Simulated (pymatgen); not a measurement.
# Diffraction lines of PrNiC₂

PrNiC₂ is orthorhombic, space group Amm2 (No. 38). This is a computed pattern, not a measured one: kinematic neutron intensities for neutrons of 1.225 Å from 10° to 55°, with B factors of 0.8 to 1.6 Å², nuclear scattering alone. Lines under 0.5 % of the strongest are left out.

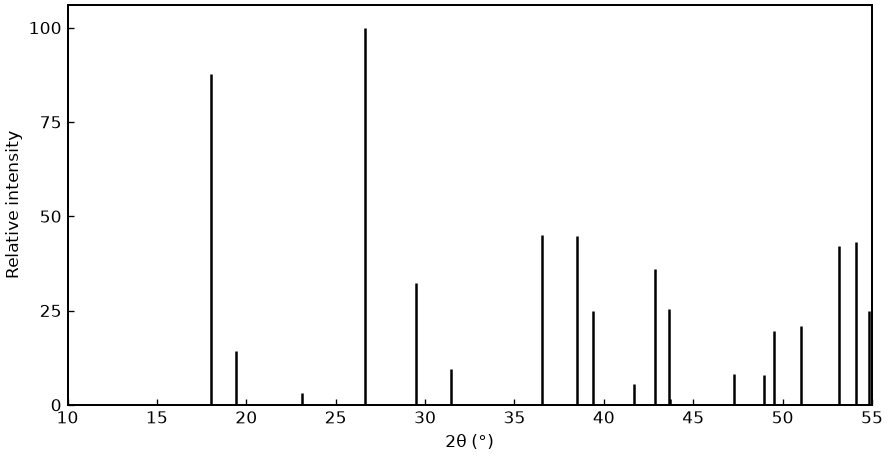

## Questions

1. What d belongs to the highest line, at 2θ = 26.61°?
2. Where would the line at 38.52° stand with neutrons of 1.8 Å?

## Answers

1. d = λ / (2 sin θ) = 1.2250 / (2 × sin 13.305°) = 2.661 Å; the planes are (111).
2. The spacing stays at 1.857 Å, so sin θ = 1.8 / (2 × 1.857) = 0.4847 and 2θ = 58.0°.

The run (pymatgen, neutron powder pattern, PrNiC2) took 1.4 s on 1 thread of Arm Neoverse V1, shared host.
